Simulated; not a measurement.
## Run report: Si, geometry relaxation

- system: Si (P-1, 2 atoms in the cell)
- method: DFT LDA, scalar-relativistic, plane waves, PAW, no spin polarisation

The structure derives from a Materials Project entry. It belongs to a series of runs on one base structure; here: cell sheared at random, sigma 0.06, atoms nudged by 0.01 A; relaxed back. Figures and captions count atoms from 1; the log counts them from 0 in places.

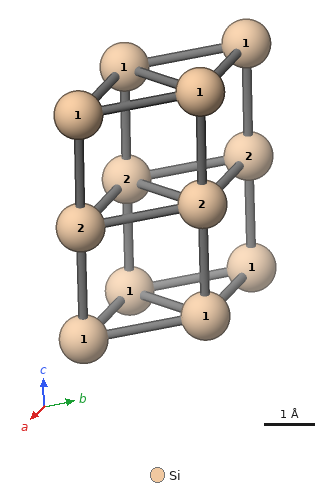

*The input geometry (ball-and-stick view of the cell of the calculation, seen at an oblique angle; atoms are numbered from 1 in the order of the input). An atom can appear more than once, as a periodic image.*

Near neighbours in the periodic cell (some may lie outside the picture): Si has 8 Si at 2.48 to 2.69 Å.

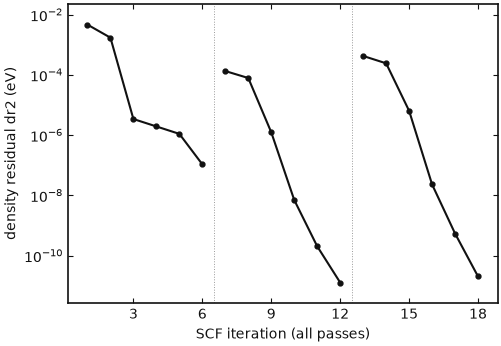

*Convergence of the self-consistent field: density residual dr2 against the SCF iteration. The dotted lines part the SCF passes of the relaxation: geometry steps, rejected trials and re-solves on a re-selected basis.*

The passes take 6, 6 and 6 iterations.

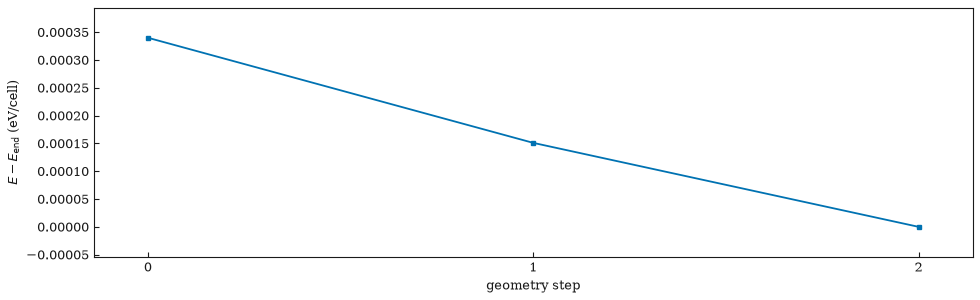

*Progress of the relaxation, step by step (the first geometry is step 0 here and step 1 in the log).*

The largest moves, 0.010 Å, are those of Si1 and Si2. The cell doesn't change. Among the contacts that change: Si1–Si2 2.604 → 2.588 Å. The space group stays P-1 (No. 2). Over 2 geometry steps the energy falls by 0.3 meV per cell of the calculation. Largest force component: 0.042 eV/Å at the start, 0.0006 eV/Å at the end. (Atoms are counted from 1 in the order of the input.)

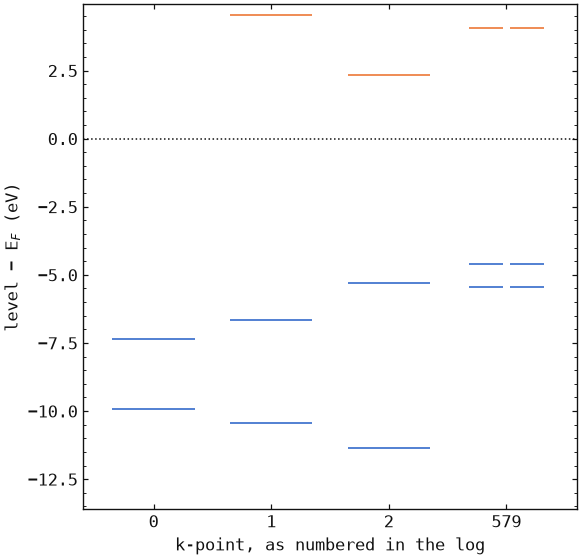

*Kohn–Sham levels near the Fermi level (dotted) at the few k-points that the log prints; levels within 0.02 eV of each other stand side by side.*

The system is metallic on the full mesh.

The input and output of the run follow.

Input:
```yaml
crystal:
  lattice:
    - [2.4729552797, 0.0944380799, 0.0667365018]
    - [-1.1546918636, 2.2351833546, 0.2052172656]
    - [0.1264255331, 0.5218969995, 5.1471334243]
  atoms:
    - { symbol: Si, position: [0.002862492, 0.002863694, 0.0012451595] }
    - { symbol: Si, position: [-0.002862492, -0.002863694, 0.4987548405] }
basis:
  ecutwfc: 420
kpoints:
  mp_grid: { grid: [12, 12, 8] }
hamiltonian:
  xc: lda
scf:
  occupations: { method: gaussian, width: 0.15 }
output:
  forces: true
  stress: true
  eigenvalues: true
relax:
  adjacent_minimum: "off"
  f_tol: 0.01
  max_steps: 80
```

Launch command:
```bash
dft run input.yaml --threads 2 --pin off --max-ram 5120MiB --backend cpu --events-out ev --progress --plain --runs-dir out
```

Log:
```
Warning: output.stress: scf.convergence.dr2_threshold = 1e-7 eV (the SCF's general default) is looser than the 2e-10 eV advised for a printed stress (1e-10 eV for each atom of the cell: 2). What an SCF threshold leaves in a stress goes as its square root, and in the free energy as the threshold itself, and one threshold admits the most on a small cell: of the crystals measured, under no hybrid functional and no lock of the moments, on runs that ended without the residual-converged pass, on stresses that held no estimate of that error, the worst erred by over 100 MPa in a component at 1e-7 eV an atom and by under 5 at 1e-10. Every solve of this run answers to scf.convergence.dr2_threshold, and the tensor of one is reported: a single SCF on the reported geometry and on this run's grids (its basis.xc_grid and basis.ecutrho_ratio typed), with scf.convergence.dr2_threshold at 2e-10 eV or tighter, prints it and tightens no other solve. Else set scf.convergence.dr2_threshold to 2e-10 eV or tighter. The threshold is an SCF's pass mark: one that does not reach it within its budget of iterations ends unconverged, or closes short of it on a stop that the run arms, and scf.convergence.dr2_threshold's page says what that costs each kind of run
Engine: dft, x86_64-unknown-linux-gnu
Pseudopotentials: kind: paw
Pseudopotential: Si, paw, valence charge 4, recommended cutoff 420 eV (normal), Si.paw
Functional definition: SPW92
  exchange = slater_x
  correlation = pw_c
Crystal: 2 atoms, lattice volume = 28.691 Å³
Basis set: ecut = 420 eV, 559 PW (Γ)
Bands: 8, of which v1, the nominal top of the filled ones, is band 4 counted from 1 (3 counted from 0)
Symmetry: 2 space group operations
Space group: P-1 (ITA 2), of the structure as read, at distance tolerance 3.1e-5 Å
k-points: 580 of 1152
Non-local potential: Si, projectors of the file, l = 0: 2, l = 1: 2, l = 2: 2
PAW form: soft (Blöchl's): semilocal exchange-correlation on the pseudo side does not see the compensation charge
PAW frozen core: Si, regenerated for the run's functional, and the local potential with it (the file was generated under x = pbe(κ = 0.804, μ = 0.2195149727645171), c = pbe(β = 0.06672455060314922))
PAW one-centre angular grid: Si, 110 points (default); XC on 64 Gauss nodes
Initial density: superposition of atomic densities (neutral atoms: chi_scale 0, normalization atom), corrected by the library's trained network
Initial wavefunctions: pseudopotential atomic-orbital guess
Functional: x = slater, c = lda
SCF iter   1: F=—  HF=-1216.580127 eV  |F-HF|=—  |Δ(HF+E_count)|=         —  Δρ=4.40e-3  dr2=4.67e-3  ethr=1.77e-3  ⟨swp⟩=5.0  Hψ=36093  notcnv=0
preconditioner: auto → none  [metal: Δε(μ)=0.023 eV  Ē_g=10.421 eV  σ=0.150 eV  W_gap=0.08  n_scr=2 (ndim 8)  ℏωp=19.6 eV  f_vac=0.000  D(μ)=0.98/eV (n_scr^D=4)  sad-step TF]
SCF iter   2: F=—  HF=-1216.578828 eV  |F-HF|=—  |Δ(HF+E_count)|=   1.30e-3  Δρ=2.59e-3  dr2=1.72e-3  ethr=5.84e-5  ⟨swp⟩=1.0  Hψ=9283  notcnv=0
SCF iter   3: F=—  HF=-1216.578058 eV  |F-HF|=—  |Δ(HF+E_count)|=   7.69e-4  Δρ=1.23e-4  dr2=3.42e-6  ethr=2.15e-5  ⟨swp⟩=2.0  Hψ=6845  notcnv=0
iter 4 did not close the SCF: its close was put off for the readings that it lacked (scf_convergence_deferred on its scf_iter line)
SCF iter   4: F=-1216.578056 eV  HF=-1216.578058 eV  |F-HF|=1.66e-6  |Δ(HF+E_count)|=   4.72e-7  Δρ=4.17e-5  dr2=1.94e-6  ethr=4.27e-8  ⟨swp⟩=2.3  Hψ=6810  notcnv=0
iter 5 did not close the SCF: its close was put off for the readings that it lacked (scf_convergence_deferred on its scf_iter line)
SCF iter   5: F=-1216.578057 eV  HF=-1216.578058 eV  |F-HF|=9.68e-7  |Δ(HF+E_count)|=   2.20e-7  Δρ=2.83e-5  dr2=1.10e-6  ethr=2.42e-8  ⟨swp⟩=2.0  Hψ=5814  notcnv=0
SCF iter   6: F=-1216.578057 eV  HF=-1216.578058 eV  |F-HF|=9.28e-8  |Δ(HF+E_count)|=   2.41e-7  Δρ=9.21e-6  dr2=1.07e-7  ethr=1.37e-8  ⟨swp⟩=3.4  Hψ=17422  notcnv=0
SCF 1 converged in 6 iterations: F = -1216.578057 eV  dr2 = 1.07e-7
  greatest PAW one-centre occupation: 0.668 electrons in one spin orbital (limit 2), on the Si atom at site 1 (counted from 0), in its partial waves of l = 0
relax step   1: F+E_penalty+E_count = -1216.57805746 eV  Δ(F+E_penalty+E_count) = +0.000e0 eV  max|allowed force component| = 4.236e-2 eV/Å  Δτ_max = 0.0000 Å  (6 SCF iters, dr2 threshold 2.50e-6 eV, accepted)
Initial density: handed on by an earlier stage of this run
Initial wavefunctions: those handed on with the density
iter 1 solved again at ethr=1.63e-6 eV; its pass at ethr=3.10e-3 eV (dr2=1.30e-4 eV) is discarded
SCF iter   1: F=—  HF=-1216.578278 eV  |F-HF|=—  |Δ(HF+E_count)|=         —  Δρ=3.78e-4  dr2=1.34e-4  ethr=1.63e-6  ⟨swp⟩=1.0  Hψ=23473  notcnv=0  defer=1
preconditioner: auto → none  [metal: Δε(μ)=0.008 eV  Ē_g=10.424 eV  σ=0.150 eV  W_gap=0.03  n_scr=2 (ndim 8)  ℏωp=19.6 eV  f_vac=0.000  D(μ)=0.99/eV (n_scr^D=4)]
SCF iter   2: F=—  HF=-1216.578265 eV  |F-HF|=—  |Δ(HF+E_count)|=   1.28e-5  Δρ=2.37e-4  dr2=7.87e-5  ethr=1.63e-6  ⟨swp⟩=2.0  Hψ=5813  notcnv=0  defer=1
SCF iter   3: F=—  HF=-1216.578246 eV  |F-HF|=—  |Δ(HF+E_count)|=   1.95e-5  Δρ=7.95e-5  dr2=1.24e-6  ethr=9.83e-7  ⟨swp⟩=1.9  Hψ=5610  notcnv=0  defer=1
iter 4 did not close the SCF: its close was put off for the readings that it lacked (scf_convergence_deferred on its scf_iter line)
SCF iter   4: F=-1216.578246 eV  HF=-1216.578246 eV  |F-HF|=2.25e-9  |Δ(HF+E_count)|=   2.43e-7  Δρ=5.64e-6  dr2=7.01e-9  ethr=1.55e-8  ⟨swp⟩=1.4  Hψ=4756  notcnv=0  defer=1
iter 5 did not close the SCF: its close was put off for the readings that it lacked (scf_convergence_deferred on its scf_iter line)
SCF iter   5: F=-1216.578246 eV  HF=-1216.578246 eV  |F-HF|=3.75e-11  |Δ(HF+E_count)|=   1.88e-9  Δρ=1.07e-6  dr2=2.03e-10  ethr=8.77e-11  ⟨swp⟩=2.5  Hψ=6710  notcnv=0  defer=1
SCF iter   6: F=-1216.578246 eV  HF=-1216.578246 eV  |F-HF|=8.41e-12  |Δ(HF+E_count)|=  1.75e-11  Δρ=1.97e-7  dr2=1.27e-11  ethr=2.54e-12  ⟨swp⟩=1.9  Hψ=15639  notcnv=0
SCF 2 converged in 6 iterations: F = -1216.578246 eV  dr2 = 1.27e-11
relax step   2: F+E_penalty+E_count = -1216.57824554 eV  Δ(F+E_penalty+E_count) = -1.881e-4 eV  max|allowed force component| = 2.496e-2 eV/Å  Δτ_max = 0.0033 Å  (6 SCF iters, dr2 threshold 1.12e-7 eV, accepted)
SCF iter   1: F=—  HF=-1216.578496 eV  |F-HF|=—  |Δ(HF+E_count)|=         —  Δρ=7.48e-4  dr2=4.25e-4  ethr=1.12e-4  ⟨swp⟩=2.7  Hψ=17804  notcnv=0  defer=150
preconditioner: auto → none  [metal: Δε(μ)=0.006 eV  Ē_g=10.424 eV  σ=0.150 eV  W_gap=0.02  n_scr=2 (ndim 8)  ℏωp=19.6 eV  f_vac=0.000  D(μ)=0.99/eV (n_scr^D=4)]
SCF iter   2: F=—  HF=-1216.578457 eV  |F-HF|=—  |Δ(HF+E_count)|=   3.82e-5  Δρ=4.28e-4  dr2=2.42e-4  ethr=5.31e-6  ⟨swp⟩=1.0  Hψ=9313  notcnv=0  defer=150
SCF iter   3: F=—  HF=-1216.578399 eV  |F-HF|=—  |Δ(HF+E_count)|=   5.86e-5  Δρ=1.84e-4  dr2=6.41e-6  ethr=3.03e-6  ⟨swp⟩=1.9  Hψ=5663  notcnv=0  defer=150
SCF iter   4: F=—  HF=-1216.578397 eV  |F-HF|=—  |Δ(HF+E_count)|=   1.60e-6  Δρ=1.25e-5  dr2=2.30e-8  ethr=8.01e-8  ⟨swp⟩=1.2  Hψ=4621  notcnv=0  defer=150
iter 5 did not close the SCF: its close was put off for the readings that it lacked (scf_convergence_deferred on its scf_iter line)
SCF iter   5: F=-1216.578397 eV  HF=-1216.578397 eV  |F-HF|=3.68e-11  |Δ(HF+E_count)|=   6.65e-9  Δρ=1.99e-6  dr2=5.39e-10  ethr=2.88e-10  ⟨swp⟩=2.5  Hψ=6783  notcnv=0  defer=150
SCF iter   6: F=-1216.578397 eV  HF=-1216.578397 eV  |F-HF|=9.09e-12  |Δ(HF+E_count)|=  7.96e-11  Δρ=2.78e-7  dr2=2.02e-11  ethr=6.73e-12  ⟨swp⟩=2.1  Hψ=15820  notcnv=0
SCF 3 converged in 6 iterations: F = -1216.578397 eV  dr2 = 2.02e-11
relax step   3: F+E_penalty+E_count = -1216.57839727 eV  Δ(F+E_penalty+E_count) = -1.517e-4 eV  max|allowed force component| = 5.957e-4 eV/Å  Δτ_max = 0.0085 Å  (6 SCF iters, accepted)
SCF converged after 6 iterations
Free energy (F): -1216.578397 eV
Harris-Foulkes:  -1216.578397 eV  (|F-HF|=9.09e-12)
Internal energy: -1216.567283 eV  (E = F + TS)
E sigma→0 (E₀):  -1216.572840 eV
Entropy (-TS):   -0.011114 eV (-5.557 meV/atom)
Fermi energy:    10.319383 eV
--- Per-component energies (eV) ---
  E_band       = 37.662393
  E_kinetic    = 84.514475
  E_local      = -2.019356  (includes V_loc(G=0)·N_el)
  E_nonlocal   = 53.282782
  E_hartree    = 2.151232
  E_xc         = -112.060011
  E_vxc        = -97.387271  (∫ρ·V_xc dr)
  E_paw        = -971.490912  (= ΣΔE_a)
  E_vpaw       = -5.030713  (= ΣTr[D̂ρ^β])
  E_aug_tail   = 0.000013  (compensation charges beyond the density's cutoff)
  E_ewald      = -271.114167
  E_core_change = 0.168661  (= ΣΔE_core)
  E_smearing   = -0.011114  (= −TS)
  E_closure    = 0.000000  (closes the sum)
  Σ components = -1216.578397   (vs F -1216.578397, Δ=0.00e0)
--- Forces (eV/Å), atoms counted from 1 ---
  atom   1  Si    -0.00000410    -0.00059573    -0.00003199
  atom   2  Si     0.00000410     0.00059573     0.00003199
  max |Σ_I F_I| component: 0.00e0 eV/Å
--- Stress (GPa, compression-positive) ---
        8.608181      -1.148113      -1.219585
       -1.148113       4.588124      -6.738245
       -1.219585      -6.738245      -8.209920
  P = ⅓ Tr σ = 1.6621 GPa (16.621 kbar)
--- Band table (eV; the first three rows and the last of 580) ---
  k-point 0: bands = ["-3.9810", "0.3843", "2.9806", "16.7610", "17.6038", "21.4898", "22.0919", "22.2144"]
  k-point 1: bands = ["-3.8953", "-0.1230", "3.6473", "14.8525", "19.4523", "21.5796", "22.0255", "22.0724"]
  k-point 2: bands = ["-3.6391", "-1.0216", "5.0236", "12.6414", "20.8673", "21.7253", "21.9903", "22.5509"]
  k-point 579: bands = ["4.8769", "4.8773", "5.7183", "5.7192", "14.3713", "14.3720", "15.2985", "15.2994"]
--- Relaxed structure (3 steps of the walk, 3 accepted, 0 SCFs on fresh bases) ---
  F+E_penalty+E_count = -1216.57839727 eV   max|allowed force component| = 5.957e-4 eV/Å
  atoms:
    - { symbol: Si, position: [0.00016571280986166987, 0.0002913848046341352, -3.2666428512041408e-6] }
    - { symbol: Si, position: [-0.00016571280986167614, -0.00029138480463412886, 0.5000032666428511] }
```

Trajectory as extended XYZ (Å, eV, eV/Å), 3 frames, from step=1 to step=3:
```
2
Lattice="2.4730 0.0944 0.0667 -1.1547 2.2352 0.2052 0.1264 0.5219 5.1471" Properties=species:S:1:pos:R:3:forces:R:3 step=1 energy=-1216.57806
Si    0.0039    0.0073    0.0072   -0.0040  -0.0031  -0.0424
Si    0.0593    0.2536    2.5664    0.0040   0.0031   0.0424
2
Lattice="2.4730 0.0944 0.0667 -1.1547 2.2352 0.2052 0.1264 0.5219 5.1471" Properties=species:S:1:pos:R:3:forces:R:3 step=2 energy=-1216.57825
Si    0.0021    0.0076    0.0045   -0.0015  -0.0048  -0.0250
Si    0.0611    0.2534    2.5691    0.0015   0.0048   0.0250
2
Lattice="2.4730 0.0944 0.0667 -1.1547 2.2352 0.2052 0.1264 0.5219 5.1471" Properties=species:S:1:pos:R:3:forces:R:3 step=3 energy=-1216.57840
Si    0.0001    0.0007    0.0001    0.0000  -0.0006   0.0000
Si    0.0631    0.2603    2.5735    0.0000   0.0006   0.0000
```

Results in brief:

```tsv
quantity	value
outcome	converged
space group (tolerance 0.01 Å)	P-1 (2)
electrons treated	8
free energy	−1216.5784 eV
Fermi energy	10.319 eV
gap on the k-point mesh	none (metallic)
pressure	1.66 GPa
final volume	28.69 Å³
largest force (length of the vector) at the end	0.001 eV/Å
final cell	a = 2.476 Å, b = 2.524 Å, c = 5.175 Å, α = 80.85°, β = 86.84°, γ = 114.90°
hardware	2 threads of Intel Xeon (Granite Rapids), 32 GiB of memory available, shared host
wall time	7.2 s (CPU time 14 s)
peak memory	0.49 GiB
```

Remarks:

Warnings of the run: the SCF threshold is looser than advised for the printed stress.
